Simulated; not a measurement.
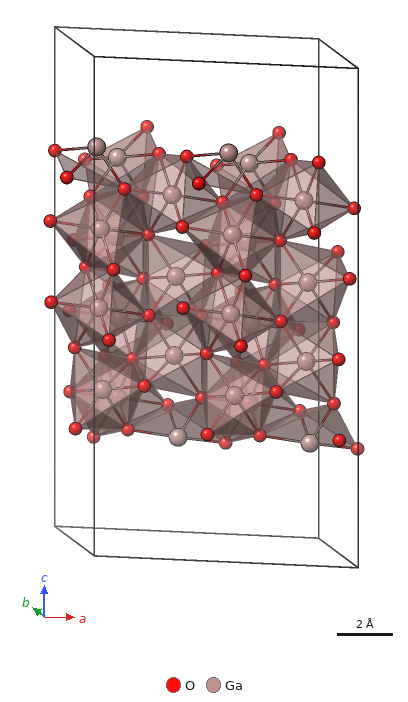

Figure 1. The input geometry (polyhedral view of the 2 × 1 repeat of the cell, with the vacuum cut short, seen slightly off an axis; polyhedra are completed across the faces of the cell). An atom can appear more than once, as a periodic image.

## Run report: Ga$_{2}$O$_{3}$, single-point calculation (part 1 of 2)

Ga$_{2}$O$_{3}$ (slab, 30 atoms in the cell), computed with DFT, r2SCAN, plane waves, PAW, no spin polarisation.

The structure derives from an entry of the Crystallography Open Database.

**The input**
```yaml
crystal:
  lattice:
    - [4.9846047138, 0.0, 0.0]
    - [-2.4923023569, 4.7060489939, 0.0]
    - [0.0, 0.0, 26.8969531028]
  atoms:
    - { symbol: O, position: [0.283803017, 0.960353543, 0.2788419927] }
    - { symbol: Ga, position: [0.8368544209, 0.6737088418, 0.2949482541] }
    - { symbol: O, position: [0.4095285043, 0.515430763, 0.3088493605] }
    - { symbol: O, position: [0.8709428864, 0.0455120183, 0.3252383375] }
    - { symbol: Ga, position: [0.4436169698, 0.8872339396, 0.3391394439] }
    - { symbol: O, position: [0.9966683737, 0.6005892384, 0.3552457054] }
    - { symbol: Ga, position: [0.1569722686, 0.3139445371, 0.3713519668] }
    - { symbol: O, position: [0.4260201065, 0.1556664584, 0.3852530732] }
    - { symbol: O, position: [0.4946869796, 0.6857477137, 0.4016420502] }
    - { symbol: Ga, position: [0.7637348175, 0.5274696349, 0.4155431566] }
    - { symbol: O, position: [0.9240387123, 0.2408249337, 0.431649418] }
    - { symbol: Ga, position: [0.4770901162, 0.9541802325, 0.4477556795] }
    - { symbol: O, position: [0.0497641996, 0.7959021537, 0.4616567859] }
    - { symbol: O, position: [0.5111785818, 0.325983409, 0.4780457629] }
    - { symbol: Ga, position: [0.0838526651, 0.1677053303, 0.4919468693] }
    - { symbol: O, position: [0.6369040691, 0.881060629, 0.5080531307] }
    - { symbol: Ga, position: [0.7972079639, 0.5944159278, 0.5241593922] }
    - { symbol: O, position: [0.0662558018, 0.4361378491, 0.5380604986] }
    - { symbol: O, position: [0.1349226749, 0.9662191044, 0.5544494756] }
    - { symbol: Ga, position: [0.4039705128, 0.8079410256, 0.568350582] }
    - { symbol: O, position: [0.5642744077, 0.5212963244, 0.5844568434] }
    - { symbol: Ga, position: [0.1173258116, 0.2346516232, 0.6005631048] }
    - { symbol: O, position: [0.6899998949, 0.0763735444, 0.6144642112] }
    - { symbol: O, position: [0.1514142771, 0.6064547997, 0.6308531882] }
    - { symbol: Ga, position: [0.7240883605, 0.4481767209, 0.6447542946] }
    - { symbol: O, position: [0.2771397644, 0.1615320197, 0.6608605561] }
    - { symbol: Ga, position: [0.4374436593, 0.8748873185, 0.6769668175] }
    - { symbol: O, position: [0.7064914971, 0.7166092398, 0.6908679239] }
    - { symbol: O, position: [0.7751583703, 0.246690495, 0.7072569009] }
    - { symbol: Ga, position: [0.0442062081, 0.0884124163, 0.7211580073] }
basis:
  ecutwfc: 500
kpoints:
  mp_grid: { grid: [6, 6, 1], shift: [0.5, 0.5, 0.0] }
hamiltonian:
  xc: r2scan
scf:
  occupations: { method: gaussian, width: 0.3 }
  convergence: { dr2_threshold: 1.0e-08 }
output:
  forces: true
  eigenvalues: true
  stress: true
efield:
  axis: 3
  dipole_correction: true
  ramp_width: 0.04
```

Hardware: 4 threads of Intel Xeon (Granite Rapids), 32 GiB of memory available, shared host.

Launch command:
```bash
dft run input.yaml --threads 4 --pin off --max-ram 10240MiB --backend cpu --events-out ev --progress --plain --runs-dir out
```

**What the program printed**
```
Warning: output.stress: scf.convergence.dr2_threshold = 1e-8 eV is looser than the 3e-9 eV advised for a printed stress (1e-10 eV for each atom of the cell: 30). What an SCF threshold leaves in a stress goes as its square root, and in the free energy as the threshold itself, and one threshold admits the most on a small cell: of the crystals measured, under no hybrid functional and no lock of the moments, on runs that ended without the residual-converged pass, on stresses that held no estimate of that error, the worst erred by over 100 MPa in a component at 1e-7 eV an atom and by under 5 at 1e-10. Set scf.convergence.dr2_threshold to 3e-9 eV or tighter. The threshold is an SCF's pass mark: one that does not reach it within its budget of iterations ends unconverged, or closes short of it on a stop that the run arms, and scf.convergence.dr2_threshold's page says what that costs each kind of run
Engine: dft, x86_64-unknown-linux-gnu
Pseudopotentials: kind: paw
Pseudopotential: O, paw, valence charge 6, recommended cutoff 500 eV (meta_gga), O.paw
Pseudopotential: Ga, paw, valence charge 13, recommended cutoff 500 eV (meta_gga), Ga.paw
Functional definition: r2SCAN
  parameter k0 = 0.174
  parameter k1 = 0.065
  parameter a1 = 4.9479
  exchange = r2scan_x(k0 = k0, k1 = k1, a1 = a1)
  correlation = r2scan_c
Crystal: 30 atoms, lattice volume = 630.943 Å³
Basis set: ecut = 500 eV, 15999 PW (Γ), exchange–correlation on 160×160×800 points (64 copies of the dense FFT grid, shifted against one another)
Bands: 162, of which v1, the nominal top of the filled ones, is band 132 counted from 1 (131 counted from 0)
Symmetry: 1 space group operations
Space group: P1 (ITA 1), of the structure as read, at distance tolerance 8.6e-5 Å
k-points: 18 of 36 (time reversal used)
Non-local potential: O, projectors of the file, l = 0: 2, l = 1: 2, l = 2: 1
Non-local potential: Ga, projectors of the file, l = 0: 2, l = 1: 2, l = 2: 3, l = 3: 1
PAW form: soft (Blöchl's): semilocal exchange-correlation on the pseudo side does not see the compensation charge
PAW frozen core: O, regenerated for the run's functional (the file was generated under x = pbe(κ = 0.804, μ = 0.2195149727645171), c = pbe(β = 0.06672455060314922))
PAW frozen core: Ga, regenerated for the run's functional (the file was generated under x = pbe(κ = 0.804, μ = 0.2195149727645171), c = pbe(β = 0.06672455060314922))
PAW one-centre angular grid: O, 302 points (default); XC on 160 Gauss nodes
PAW one-centre angular grid: Ga, 590 points (default); XC on 160 Gauss nodes
Initial density: superposition of atomic densities (neutral atoms: chi_scale 0, normalization atom), corrected by the library's trained network
Initial wavefunctions: pseudopotential atomic-orbital guess
Functional: x = r2scan, c = r2scan; τ floored in thin density (d = 2e-4 eV/Å³)
SCF iter   1: F=—  HF=-55722.647191 eV  |F-HF|=—  |Δ(HF+E_count)|=         —  Δρ=1.18e-2  dr2=2.48e0  dr2_τ=1.12e0  ethr=1.77e-3  p=0.205 e·Å  D=5.87e-2 V/Å  ΔV_dip=-1.58 eV  dr2_dipole=1.35e0  V_vac-E_F(+/−)=5.40/6.98 eV  ⟨swp⟩=5.7  Hψ=11796  notcnv=0  defer=34
efield: sawtooth ramp at fractional position 0.9800 (placed from the atoms, in the widest stretch of the axis that holds none; the zero of the levels goes with the place), width 0.0400; the density the first Hamiltonian is built on has a dipole p = 0.205 e·Å; the dipole correction subtracts the counter field D = 5.87e-2 V/Å, which shifts the + side's vacuum level by -1.58 eV against the − side's; the planar-averaged density in the ramp window peaks in size at 1.6e-5 e/Å³
preconditioner: auto → LDOS  [metal: Δε(μ)=0.039 eV  Ē_g=17.833 eV  σ=0.300 eV  W_gap=0.07  n_scr=122 (ndim 8)  ℏωp=24.0 eV  f_vac=0.497  D(μ)=5.83/eV (n_scr^D=10)  β→1.0]
SCF iter   2: F=—  HF=-55723.287018 eV  |F-HF|=—  |Δ(HF+E_count)|=   6.40e-1  Δρ=9.89e-3  dr2=1.52e0  dr2_τ=4.62e-2  ethr=9.39e-4  p=0.201 e·Å  D=5.76e-2 V/Å  ΔV_dip=-1.55 eV  dr2_dipole=8.04e-1  V_vac-E_F(+/−)=5.13/6.68 eV  ⟨swp⟩=2.0  Hψ=5529  notcnv=0  defer=429
SCF iter   3: F=—  HF=-55723.135729 eV  |F-HF|=—  |Δ(HF+E_count)|=   1.51e-1  Δρ=5.00e-3  dr2=2.04e-1  dr2_τ=4.00e-3  ethr=5.77e-4  p=0.210 e·Å  D=6.01e-2 V/Å  ΔV_dip=-1.62 eV  dr2_dipole=2.40e-2  V_vac-E_F(+/−)=5.21/6.83 eV  ⟨swp⟩=2.1  Hψ=4611  notcnv=0  defer=429
SCF iter   4: F=—  HF=-55723.122117 eV  |F-HF|=—  |Δ(HF+E_count)|=   1.36e-2  Δρ=3.21e-3  dr2=8.09e-2  dr2_τ=3.13e-3  ethr=7.71e-5  p=0.210 e·Å  D=6.01e-2 V/Å  ΔV_dip=-1.62 eV  dr2_dipole=1.83e-3  V_vac-E_F(+/−)=5.19/6.81 eV  ⟨swp⟩=2.1  Hψ=5203  notcnv=0  defer=419
SCF iter   5: F=—  HF=-55723.123500 eV  |F-HF|=—  |Δ(HF+E_count)|=   1.38e-3  Δρ=2.36e-3  dr2=4.37e-2  dr2_τ=1.90e-3  ethr=3.07e-5  p=0.210 e·Å  D=6.03e-2 V/Å  ΔV_dip=-1.62 eV  dr2_dipole=5.51e-3  V_vac-E_F(+/−)=5.17/6.79 eV  ⟨swp⟩=2.0  Hψ=3788  notcnv=0  defer=419
SCF iter   6: F=—  HF=-55723.121173 eV  |F-HF|=—  |Δ(HF+E_count)|=   2.33e-3  Δρ=1.13e-3  dr2=1.02e-2  dr2_τ=5.32e-4  ethr=1.66e-5  p=0.213 e·Å  D=6.10e-2 V/Å  ΔV_dip=-1.64 eV  dr2_dipole=1.14e-3  V_vac-E_F(+/−)=5.16/6.80 eV  ⟨swp⟩=2.0  Hψ=4172  notcnv=0  defer=419
SCF iter   7: F=—  HF=-55723.122473 eV  |F-HF|=—  |Δ(HF+E_count)|=   1.30e-3  Δρ=3.69e-4  dr2=1.32e-3  dr2_τ=6.04e-5  ethr=3.85e-6  p=0.214 e·Å  D=6.13e-2 V/Å  ΔV_dip=-1.65 eV  dr2_dipole=2.28e-4  V_vac-E_F(+/−)=5.15/6.80 eV  ⟨swp⟩=2.1  Hψ=3660  notcnv=0  defer=419
SCF iter   8: F=—  HF=-55723.122657 eV  |F-HF|=—  |Δ(HF+E_count)|=   1.83e-4  Δρ=1.34e-4  dr2=2.52e-4  dr2_τ=6.51e-6  ethr=4.99e-7  p=0.215 e·Å  D=6.16e-2 V/Å  ΔV_dip=-1.66 eV  dr2_dipole=7.81e-5  V_vac-E_F(+/−)=5.15/6.80 eV  ⟨swp⟩=2.0  Hψ=3852  notcnv=0  defer=419
SCF iter   9: F=—  HF=-55723.122644 eV  |F-HF|=—  |Δ(HF+E_count)|=   1.23e-5  Δρ=1.04e-4  dr2=1.41e-4  dr2_τ=3.74e-6  ethr=9.54e-8  p=0.215 e·Å  D=6.17e-2 V/Å  ΔV_dip=-1.66 eV  dr2_dipole=5.08e-5  V_vac-E_F(+/−)=5.14/6.81 eV  ⟨swp⟩=2.1  Hψ=4415  notcnv=0  defer=419
SCF iter  10: F=—  HF=-55723.122680 eV  |F-HF|=—  |Δ(HF+E_count)|=   3.62e-5  Δρ=7.46e-5  dr2=1.02e-4  dr2_τ=1.57e-6  ethr=5.33e-8  p=0.215 e·Å  D=6.18e-2 V/Å  ΔV_dip=-1.66 eV  dr2_dipole=5.83e-5  V_vac-E_F(+/−)=5.15/6.81 eV  ⟨swp⟩=2.0  Hψ=2869  notcnv=0  defer=419
SCF iter  11: F=—  HF=-55723.122688 eV  |F-HF|=—  |Δ(HF+E_count)|=   7.31e-6  Δρ=3.93e-5  dr2=1.26e-5  dr2_τ=3.02e-7  ethr=3.86e-8  p=0.216 e·Å  D=6.18e-2 V/Å  ΔV_dip=-1.66 eV  dr2_dipole=2.66e-6  V_vac-E_F(+/−)=5.15/6.81 eV  ⟨swp⟩=2.0  Hψ=2510  notcnv=0  defer=419
SCF iter  12: F=—  HF=-55723.122553 eV  |F-HF|=—  |Δ(HF+E_count)|=   1.35e-4  Δρ=1.86e-5  dr2=4.00e-6  dr2_τ=1.88e-7  ethr=4.78e-9  p=0.216 e·Å  D=6.18e-2 V/Å  ΔV_dip=-1.66 eV  dr2_dipole=1.16e-6  V_vac-E_F(+/−)=5.15/6.81 eV  ⟨swp⟩=2.0  Hψ=4935  notcnv=0  defer=424
SCF iter  13: F=—  HF=-55723.122554 eV  |F-HF|=—  |Δ(HF+E_count)|=   7.82e-7  Δρ=1.22e-5  dr2=1.07e-6  dr2_τ=5.93e-8  ethr=1.51e-9  p=0.216 e·Å  D=6.18e-2 V/Å  ΔV_dip=-1.66 eV  dr2_dipole=6.08e-8  V_vac-E_F(+/−)=5.14/6.81 eV  ⟨swp⟩=2.0  Hψ=4588  notcnv=0  defer=424
SCF iter  14: F=—  HF=-55723.122554 eV  |F-HF|=—  |Δ(HF+E_count)|=   1.61e-7  Δρ=7.45e-6  dr2=7.21e-7  dr2_τ=1.96e-8  ethr=4.06e-10  p=0.216 e·Å  D=6.18e-2 V/Å  ΔV_dip=-1.66 eV  dr2_dipole=3.17e-7  V_vac-E_F(+/−)=5.14/6.81 eV  ⟨swp⟩=2.0  Hψ=4740  notcnv=0  defer=424
SCF iter  15: F=—  HF=-55723.122554 eV  |F-HF|=—  |Δ(HF+E_count)|=   6.27e-8  Δρ=4.08e-6  dr2=1.65e-7  dr2_τ=4.06e-9  ethr=2.73e-10  p=0.216 e·Å  D=6.18e-2 V/Å  ΔV_dip=-1.66 eV  dr2_dipole=4.33e-8  V_vac-E_F(+/−)=5.14/6.81 eV  ⟨swp⟩=2.0  Hψ=2949  notcnv=0  defer=424
SCF iter  16: F=—  HF=-55723.122554 eV  |F-HF|=—  |Δ(HF+E_count)|=   7.10e-8  Δρ=2.39e-6  dr2=4.39e-8  dr2_τ=2.38e-9  ethr=6.26e-11  p=0.216 e·Å  D=6.18e-2 V/Å  ΔV_dip=-1.66 eV  dr2_dipole=3.07e-9  V_vac-E_F(+/−)=5.14/6.81 eV  ⟨swp⟩=2.0  Hψ=3723  notcnv=0  defer=424
SCF iter  17: F=—  HF=-55723.122554 eV  |F-HF|=—  |Δ(HF+E_count)|=   1.45e-8  Δρ=1.21e-6  dr2=1.01e-8  dr2_τ=3.66e-10  ethr=1.66e-11  p=0.216 e·Å  D=6.18e-2 V/Å  ΔV_dip=-1.66 eV  dr2_dipole=1.86e-10  V_vac-E_F(+/−)=5.14/6.81 eV  ⟨swp⟩=2.1  Hψ=4591  notcnv=0  defer=424
iter 18 met the thresholds in force, and the SCF goes on: an eigenvalue changes by 4.52 meV, over its tolerance of 3.16 meV (output.eigenvalues, Limitations)
SCF iter  18: F=-55723.122554 eV  HF=-55723.122554 eV  |F-HF|=7.49e-9  |Δ(HF+E_count)|=   1.46e-8  Δρ=7.41e-7  dr2=4.48e-9  dr2_τ=1.42e-10  ethr=3.79e-12  p=0.216 e·Å  D=6.18e-2 V/Å  ΔV_dip=-1.66 eV  dr2_dipole=2.18e-10  V_vac-E_F(+/−)=5.14/6.81 eV  ⟨swp⟩=18.7  Hψ=15835  notcnv=0
iter 19 met the thresholds in force, and the SCF goes on: an eigenvalue changes by 4.00 meV, over its tolerance of 3.16 meV (output.eigenvalues, Limitations)
SCF iter  19: F=-55723.122554 eV  HF=-55723.122554 eV  |F-HF|=5.44e-9  |Δ(HF+E_count)|=   4.30e-9  Δρ=4.49e-7  dr2=1.62e-9  dr2_τ=4.93e-11  ethr=1.70e-12  p=0.216 e·Å  D=6.18e-2 V/Å  ΔV_dip=-1.66 eV  dr2_dipole=2.09e-11  V_vac-E_F(+/−)=5.14/6.81 eV  ⟨swp⟩=4.7  Hψ=9774  notcnv=0
Mixer restart at iter 19: flushing history
SCF iter  20: F=-55723.122554 eV  HF=-55723.122554 eV  |F-HF|=4.24e-7  |Δ(HF+E_count)|=   2.09e-8  Δρ=4.04e-6  dr2=3.18e-7  dr2_τ=6.53e-9  ethr=1.00e-12  p=0.216 e·Å  D=6.18e-2 V/Å  ΔV_dip=-1.66 eV  dr2_dipole=1.22e-7  V_vac-E_F(+/−)=5.14/6.81 eV  ⟨swp⟩=3.0  Hψ=6822  notcnv=0  κ⁻¹=1.0e0(r=1)
SCF iter  21: F=-55723.122548 eV  HF=-55723.122554 eV  |F-HF|=5.98e-6  |Δ(HF+E_count)|=   2.89e-8  Δρ=8.73e-6  dr2=3.44e-6  dr2_τ=2.65e-8  ethr=1.00e-12  p=0.216 e·Å  D=6.18e-2 V/Å  ΔV_dip=-1.66 eV  dr2_dipole=2.64e-6  V_vac-E_F(+/−)=5.14/6.81 eV  ⟨swp⟩=2.9  Hψ=4863  notcnv=0  κ⁻¹=1.9e-2(r=2)
SCF iter  22: F=-55723.122554 eV  HF=-55723.122554 eV  |F-HF|=3.91e-9  |Δ(HF+E_count)|=   4.28e-8  Δρ=4.64e-7  dr2=3.30e-9  dr2_τ=9.71e-11  ethr=1.00e-12  p=0.216 e·Å  D=6.18e-2 V/Å  ΔV_dip=-1.66 eV  dr2_dipole=7.63e-10  V_vac-E_F(+/−)=5.14/6.81 eV  ⟨swp⟩=7.7  Hψ=12407  notcnv=0
SCF 1 converged in 22 iterations: F = -55723.122554 eV  dr2 = 3.30e-9
  greatest PAW one-centre occupation: 0.997 electrons in one spin orbital (limit 2), on the Ga atom at site 16 (counted from 0), in its partial waves of l = 2
```

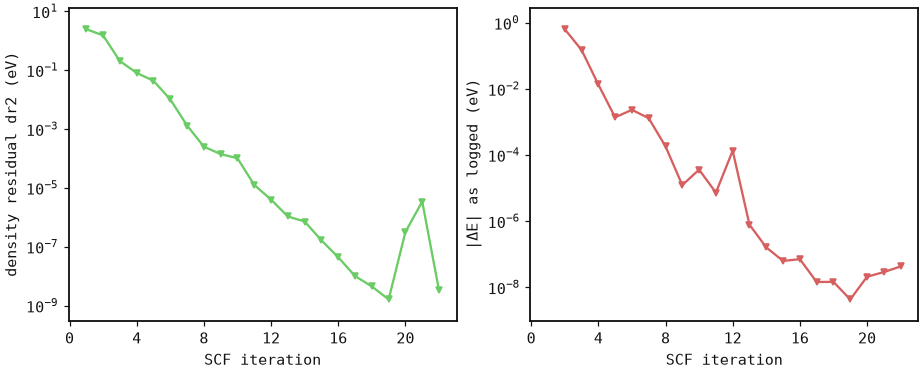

Figure 2. Convergence of the self-consistent field: density residual dr2 and size of the energy change against the SCF iteration. The residual falls unevenly and jumps up by a factor of two or more 2 times on the way down.

```
SCF converged after 22 iterations
an eigenvalue changed by more than its tolerance at an iteration that met the thresholds in force, so the SCF went on 2 times, its first undamped step at iteration 19: the last check found none over its tolerance
Free energy (F): -55723.122554 eV
Harris-Foulkes:  -55723.122554 eV  (|F-HF|=3.91e-9)
Internal energy: -55722.776689 eV  (E = F + TS)
E sigma→0 (E₀):  -55722.949621 eV
Entropy (-TS):   -0.345865 eV (-11.529 meV/atom)
Fermi energy:    1.300031 eV
Dipole field:    D = 0.061836 V/Å  (p = 0.215611 e·Å, saw-weighted, corrected)
Work function:   Φ+ = 5.1444 eV   Φ− = 6.8076 eV
Levels:          The Fermi level and band energies are counted from a zero that moves with the ramp; work functions are not
--- Per-component energies (eV) ---
  E_band       = -2400.626978
  E_kinetic    = 4558.747026
  E_local      = -377812.619591  (includes V_loc(G=0)·N_el)
  E_nonlocal   = 6084.730088
  E_hartree    = 186584.169106
  E_xc         = -2045.152422
  E_vxc        = -2581.305933  (∫ρ·V_xc dr)
  E_paw        = -27047.068203  (= ΣΔE_a)
  E_vpaw       = -5972.993555  (= ΣTr[D̂ρ^β])
  E_aug_tail   = 0.017548  (compensation charges beyond the density's cutoff)
  E_vtau       = 155.689532  (kinetic-family band-sum trace: ∫τ·v_τ [+ j·A + Jᵃ·Aᵃ] dr)
  E_efield     = 0.006666  (sawtooth field / dipole correction)
  E_vefield    = -1.235334  (∫n·V_field dr)
  E_ewald      = 153962.804867
  E_core_change = -8.411775  (= ΣΔE_core)
  E_smearing   = -0.345865  (= −TS)
  E_closure    = -0.000000  (closes the sum)
  Σ components = -55723.122554   (vs F -55723.122554, Δ=0.00e0)
```

Timing: the run behind this (30 atoms in its input) took 1.9 min of wall time on 4 threads of Intel Xeon 6975P-C (Granite Rapids). The machine was shared with other jobs. The program was a development build.
